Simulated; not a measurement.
# The substitutional impurity Sn_Mg in MgO (Fm-3m) at charge +1, part 2 of 2

One charge state (+1) of a substitutional impurity in MgO (Fm-3m), run in a cell of 54 host atoms with 1 Mg taken out and 1 Sn put in.

Plane-wave PAW DFT, r2SCAN; relaxation and single points of a defect supercell at fixed charge in a uniform background.

So far: Set-up; Relaxation, r2SCAN.

## Step 2: Relaxation, r2SCAN (continued)

Level of this step: plane-wave PAW DFT, r2SCAN; relaxation of all atoms of a defect supercell at fixed charge in a uniform background; PAW set soft_1.

The steps of the relaxation:

```
step  energy less that of the first step (eV)  largest force component (eV/Å)
   1                                   0.0000                          1.8675
   2                                  -1.3568                          0.6540
   3                                  -1.6794                          0.0230
   4                                  -1.6794                          0.0223
   5                                  -1.6792                          0.0228
   6                                  -1.6797                          0.0088
```

Relaxation step 5 was tried and not accepted.

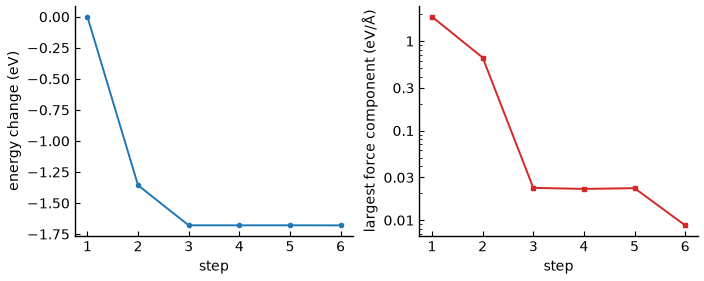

Energy and largest force along the relaxation.

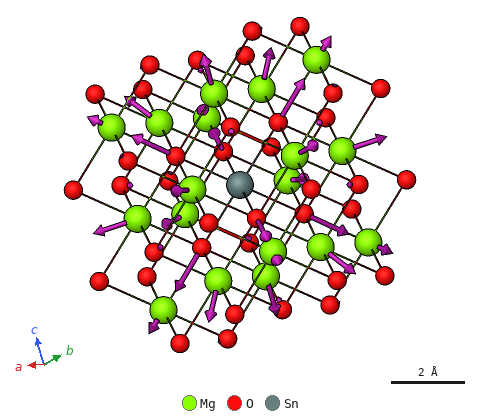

Displacements in the relaxation from the typed sites near the centre, exaggerated, the mean shift taken out; the longest in the cell stands for 0.07 Å.

The atoms that moved most (Å, from the sites as typed, ahead of the random displacement, the mean shift of all atoms taken out):

```
atom      dx      dy      dz  length
 O28  -0.001  -0.002  -0.072   0.072
 O32  -0.001  -0.072  -0.001   0.072
 O34   0.071   0.001   0.001   0.072
 O46   0.002   0.071   0.001   0.071
 O44  -0.071  -0.001  -0.001   0.071
 O50   0.002   0.001   0.071   0.071
Mg33  -0.001  -0.039  -0.039   0.055
Mg39   0.039   0.001   0.039   0.055
```

The largest force component ends at 0.0088 eV/Å, within the tolerance of 0.02 eV/Å. The energy fell by 1.68 eV, counted from the randomly displaced start.

Neighbours of Sn51 at the end:

```
atom  distance (Å)
 O34         2.175
 O32         2.175
 O50         2.175
 O28         2.175
 O46         2.175
 O44         2.175
Mg21         3.030
Mg35         3.030
Mg47         3.030
Mg37         3.030
Mg13         3.030
 Mg9         3.030
Mg45         3.030
Mg33         3.030
Mg49         3.030
Mg53         3.030
```

## Step 3: Single point on the relaxed structure

Defect states can disperse in a cell of this size, so the energy is taken again at a 2×2×2 shifted mesh, on the relaxed structure. This run also reports how far each state near the gap is spread, and the spin density at the nuclei.

The sampling is now a 2×2×2 shifted mesh.

Contents of qp1_M1.point/input.yaml:

```yaml
crystal:
  checkpoint: "../qp1_M1.relax.run"
  host: checkpoint
total_charge: 1
basis:
  ecutwfc: 500
  xc_grid: 2
hamiltonian:
  xc: r2scan
  pseudopotentials: { kind: paw, paw: { folder: soft_1 } }
kpoints:
  mp_grid: { grid: [2, 2, 2], shift: [0.5, 0.5, 0.5] }
magnetization:
  spin_polarized: true
  initial_magnetization: 1
  spin_locking: { lock_magnetization: hard }
scf:
  occupations: { method: fermi_dirac, width: 0.01 }
  max_iter: 100
output:
  forces: true
  eigenvalues: true
  charged_corrections:
    epsilon: 3.24
    static_epsilon: 10.37
    defect_position: [0.666667, 0.666667, 0.333333]
  eigenstates: { localisation: true }
  populations: true
  efg: {}
checkpoint:
  read: "../qp1_M1.relax.run"
  write: "../qp1_M1.point.run"
  compress: false
  write_wavefunctions: false
  write_every: 100000
```

The run is started by

```console
> dft run input.yaml --threads 4 --pin off --max-ram 7536MiB --backend cpu --events-out ev --progress --plain --runs-dir out
```

Numbers of over 12 decimals in the logs are rounded to 6 here.

The program printed:

```text
[...]
crystal.checkpoint: the structure is that of <dir>, a `relax` run, at its step 6: its result, under r2scan at a charge of 1 e; 54 atoms read, 0 with a starting moment; crystal.structure_sha256 for this input is
Sn: output.efg is read without spin–orbit coupling, which moves field gradients at and beside such atoms by some per cent and up to a factor of two; PAW files take it under magnetization.noncollinear and magnetization.spin_orbit
[...]
Crystal: 54 atoms, lattice volume = 502.776 Å³
Basis set: ecut = 500 eV, 12675 PW (Γ), exchange–correlation on 144×144×144 points (8 copies of the dense FFT grid, shifted against one another)
Bands: 272, of which v1, the nominal top of the filled ones, is band 218 counted from 1 (217 counted from 0)
Symmetry: 1 space group operations
[...]
k-points: 4 of 8 (time reversal used)
[...]
Stability of the state it starts from, as read at its close in the collinear treatment: not read, because the mixer in use, unlike msr1, does not test its closes by its own steps (another_mixer); its run was given moments
Starting moments: Σ|m| = 1 μB on 54 of 54 sites; this step starts from the density that it was given
[...]
SCF iter   9: F=-71571.627179 eV  HF=-71571.627179 eV  |F-HF|=5.24e-10  |Δ(HF+E_count)|=   6.87e-9  Δρ=1.56e-6 (↑1.56e-6 ↓1.45e-6)  dr2=2.81e-8  dr2_τ=5.16e-10  dr2_m=1.95e-10  M=1.000 μB ∫|m|=1.134 μB  ethr=1.95e-11  ⟨swp⟩=3.0  Hψ=4856  notcnv=0
SCF 1 converged in 9 iterations: F = -71571.627179 eV  dr2 = 2.81e-8
[...]
this state was not tested for a lower state beside it, because the mixer in use, unlike msr1, does not test its closes by its own steps (another_mixer; see scf.mixing.algorithm and scf.lower_state_search)
SCF converged after 9 iterations
Magnetization: 1.0000 μB (218.0000 up, 217.0000 down)
Absolute magnetization: 1.1157 μB (∫|ρ↑−ρ↓|, with the PAW one-centre terms)
[...]
Per-site moments (μB) at R_I (Å): [(0.00295158, 0.849783), (0.00294299, 0.853204), (3.859389607431054e-5, 0.867227), [... 51 left out ...]
Free energy (F): -71571.627179 eV
[...]
Internal energy: -71571.627179 eV  (E = F + TS)
E sigma→0 (E₀):  -71571.627179 eV
Fermi energy:    12.333978 (↑ 13.392864, ↓ 10.279533) eV
[...]
--- Forces (eV/Å), atoms counted from 1 ---
  atom   1  Mg     0.00886702     0.00537365    -0.02796393
  atom   2  O     -0.00505695    -0.00411582     0.00622126
  [... 18 atoms left out ...]
  atom  21  Mg    -0.03166378     0.03061764    -0.00141507
  [... 6 atoms left out ...]
  atom  28  O      0.01299532     0.01332914    -0.17611835
  [... 3 atoms left out ...]
  atom  32  O      0.01157841    -0.17800808     0.01261271
  atom  33  Mg    -0.00035999     0.02751131     0.02568154
  atom  34  O      0.17979708    -0.01313732    -0.01142309
  atom  35  Mg    -0.03310886    -0.00006845     0.02884144
  [... 8 atoms left out ...]
  atom  44  O     -0.17644608     0.01329147     0.01240392
  [... 1 atom left out ...]
  atom  46  O     -0.01327692     0.17689443    -0.01209983
  [... 3 atoms left out ...]
  atom  50  O     -0.01408380    -0.01258078     0.17790372
  atom  51  Sn    -0.00248809     0.00135065     0.00018729
  [... 3 atoms left out ...]
  max |Σ_I F_I| component: 1.41e-2 eV/Å
--- PAW observables at the nuclei: V_zz in 10²¹ V/m², potentials from the cell's mean, atoms counted from 1 ---
  [... 40 lines on atoms farther from the defect left out ...]
  atom  21  Mg V_zz =    +0.340519   η = 0.5107   by run symmetry: allowed
            electrostatic potential = -1106.121401 V   contact ρ = 7811.532552 e/Å³   contact ρ_s (e/Å³): all electrons +0.005107, valence +0.004687
  [... 12 lines on atoms farther from the defect left out ...]
  atom  28  O  V_zz =    +2.340381   η = 0.0033   by run symmetry: allowed
[...]
atom  32  O  V_zz =    +2.340194   η = 0.0035   by run symmetry: allowed
[...]
atom  33  Mg V_zz =    +0.330549   η = 0.4167   by run symmetry: allowed
[...]
atom  34  O  V_zz =    +2.341709   η = 0.0029   by run symmetry: allowed
[...]
atom  35  Mg V_zz =    +0.341430   η = 0.5158   by run symmetry: allowed
[...]
atom  44  O  V_zz =    +2.339896   η = 0.0038   by run symmetry: allowed
[...]
atom  46  O  V_zz =    +2.339935   η = 0.0023   by run symmetry: allowed
[...]
atom  50  O  V_zz =    +2.340553   η = 0.0023   by run symmetry: allowed
[...]
atom  51  Sn V_zz =    -0.023815   η = 0.2155   by run symmetry: allowed
[...]
--- Charged-cell corrections in eV (Makov–Payne, q = +1.000 e, ε = 3.240 of the electrons, 10.370 with the ions) ---
[...]
E_corr1          = +0.807157  (monopole, q²α_M/2εL)
  F Makov-Payne    = n/a  (the rows are of the electrons' constant alone; dft place-levels tells what screens the charge)
[...]
--- Band table (eV; the first three rows and the last of 8) ---
[...]
[... further k-points left out ...]
--- Löwdin populations: 54 sites ---
  site symbol       q [e]    m [muB]
     0     Mg      8.4305     0.0035
     1      O      7.4220     0.0031
  [... 18 atoms left out ...]
    20     Mg      8.4265     0.0027
  [... 6 atoms left out ...]
    27      O      7.2551     0.0794
  [... 3 atoms left out ...]
    31      O      7.2551     0.0794
    32     Mg      8.4264     0.0027
    33      O      7.2550     0.0794
    34     Mg      8.4265     0.0027
  [... 8 atoms left out ...]
    43      O      7.2551     0.0794
  [... 1 atom left out ...]
    45      O      7.2551     0.0794
  [... 3 atoms left out ...]
    49      O      7.2551     0.0793
    50     Sn     12.8868     0.4257
  [... 3 atoms left out ...]
  spilling = 0.008218 (of n_electrons = 435.000000)
```

The job ended after 2.7 min (4 threads of Arm Neoverse V1, shared host; peak memory 3.9 GiB).

Reading the cycles: dr2 is the Hartree energy of the density residual (eV), the measure of convergence; HF is the Harris–Foulkes estimate of the energy, which meets the free energy F at convergence.

Under r2SCAN at a 2×2×2 shifted mesh the largest force component on this structure is 0.18 eV/Å, so it isn't at rest in these settings.

States next to the filling edge at the first k-point, on the run's own zero (eigenstates.tsv). The participation number counts the atoms that a state is spread over, of 54; bands count from 0.

```
spin  band  energy (eV)  occupation  participation  largest share on  share
down   211        7.553        1.00           21.2               O12   0.06
down   212        7.604        1.00           27.8               O42   0.05
down   213        7.722        1.00           26.1                O2   0.06
down   214        7.722        1.00           26.0               O12   0.06
down   215        8.001        1.00           27.9               O26   0.05
down   216        8.001        1.00           27.9               O26   0.05
down   217       12.551        0.00            8.3              Sn51   0.28
down   218       14.778        0.00           45.6              Sn51   0.07
down   219       15.817        0.00           24.4              Sn51   0.14
down   220       15.994        0.00           15.8              Sn51   0.18
down   221       15.995        0.00           15.8              Sn51   0.18
  up   212        7.589        1.00           26.6               O42   0.05
  up   213        7.704        1.00           24.7                O2   0.07
  up   214        7.704        1.00           24.7               O12   0.07
  up   215        7.982        1.00           26.9               O26   0.05
  up   216        7.982        1.00           26.9               O26   0.05
  up   217       11.902        1.00            7.3              Sn51   0.30
  up   218       14.668        0.00           48.3              Sn51   0.06
  up   219       15.550        0.00           18.8              Sn51   0.17
  up   220       15.646        0.00           12.5              Sn51   0.22
  up   221       15.647        0.00           12.5              Sn51   0.22
  up   222       16.495        0.00           49.6               O26   0.03
```

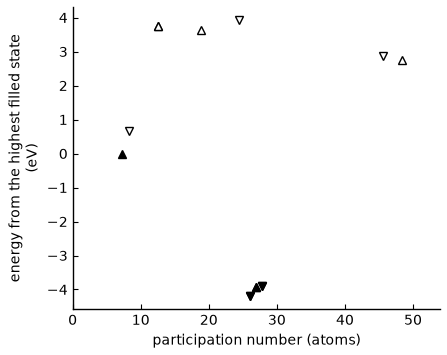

States next to the filling edge at the first k-point: energy against spread. Filled marks are occupied, open marks empty; triangles up and down are the spins.

Under r2SCAN at the first k-point of a 2×2×2 shifted mesh, the highest filled state is spin up, spread over 7 of 54 atoms, and the lowest empty one, 0.65 eV above it, is spin down, spread over 8 of 54 atoms.

Valence electrons by atom (Löwdin), nearest atoms first, with the excess over far atoms of the same element, which can also hold differences between inequivalent host sites (the log counts sites from 0):

```
atom  distance from the centre (Å)  electrons  excess
Sn51                          0.01     12.887       -
 O34                          2.17      7.255  -0.167
 O28                          2.17      7.255  -0.167
 O32                          2.17      7.255  -0.167
 O46                          2.18      7.255  -0.167
 O50                          2.18      7.255  -0.167
 O44                          2.18      7.255  -0.167
Mg35                          3.02      8.426  -0.006
```

The largest moments in the atoms' spheres: Sn51 0.17, O28 0.09, O44 0.09, O32 0.09, O46 0.09, O34 0.09 μB.

Isotropic hyperfine couplings from the contact spin densities (Fermi contact term with core polarisation, no dipolar part), the largest:

```
atom  isotope  distance from the centre (Å)  contact spin density (e/Å³)   A (MHz)
Sn51    119Sn                          0.01                          103  -25545.6
 O28      17O                          2.17                         1.36    -122.3
 O32      17O                          2.17                         1.36    -122.3
 O44      17O                          2.18                         1.36    -122.3
 O34      17O                          2.17                         1.36    -122.2
 O46      17O                          2.18                         1.36    -122.2
 O50      17O                          2.18                         1.36    -122.2
 Mg7     25Mg                          4.24                        0.132      -5.3
 Mg1     25Mg                          4.24                        0.132      -5.3
Mg11     25Mg                          4.24                        0.132      -5.3
```

From the caveats of place-levels on the r2SCAN run of this state at a 2×2×2 shifted mesh, each cut to its opening words:

- charge +1 (1 μB): its alignment with the host at atomic sites is doubtful: the cell is too small to show whether the defect's potential has decayed: take a larger one
- charge +1 (1 μB): flagged: stability check not made

## Step 4: Summary of results

| Item | Value |
| --- | --- |
| charge | +1 |
| total moment | 1.00 μB, locked in the input |
| energy gained in the first finished relaxation of this state as set up | 1.68 eV, from the randomly displaced start |
| largest displacement from the ideal sites | 0.07 Å |
| neighbours of Sn51 | O 2.17, O 2.18, O 2.18, O 2.18, O 2.18, O 2.18 Å |
| move of Sn51 off its site | 0.00 Å |
| highest filled state at the first k-point | spin up, spread over 7 of 54 atoms |
| lowest empty state at the first k-point | 0.65 eV above it, spin down, spread over 8 of 54 atoms |
| largest moment in an atom's sphere | 0.17 μB on Sn51 |

In words: At charge +1 the cell relaxes by 1.68 eV from its start (a figure that depends in part on that start) in its first finished relaxation; after the last one (r2SCAN) atoms stand up to 0.07 Å from the ideal sites; at the first k-point the highest filled state is spread over 7 of 54 atoms and the lowest empty one lies 0.65 eV above it. place-levels (r2SCAN) holds charge +1 at 1 μB, and puts (+2/+1) at 3.82 eV (no change of the lowest state) and (+1/0) at 3.72 eV (no change of the lowest state) above the valence top, with a gap of 5.68 eV. The energy fell by 1.680 eV from the randomly displaced start; against the sites as typed, O28 ends farthest off, by 0.07 Å, once the mean shift is taken out. Against a neutral run at the same places, place-levels reads the difference in charge as narrow (1.26 Å where it is widest against the cell, wide from 1.26 Å); the carrier so read can be that of either run. What this leaves open: the images are only 8.9 Å apart; r2SCAN makes the gap too small and tends to spread out bound carriers; spin–orbit coupling, which can matter with heavy atoms, is left out; force components of up to 0.18 eV/Å remain in a run at the final settings.

[Logs are printed without paths, hosts, clocks, repeated set-up lines and the standing remarks that a program may print on its own settings, such as how far it seeks lower states.]

[Hosts, paths, dates, database ids (printed as entryN), source tags and the programs' standing remarks are cut or masked in the printed files.]

[A defect's name tells the site on which it was built; relaxed atoms can leave that site.]

[For some hosts the program warned that the k-mesh of the response run may be too coarse for force constants and the static dielectric constant; such warnings are not shown here.]
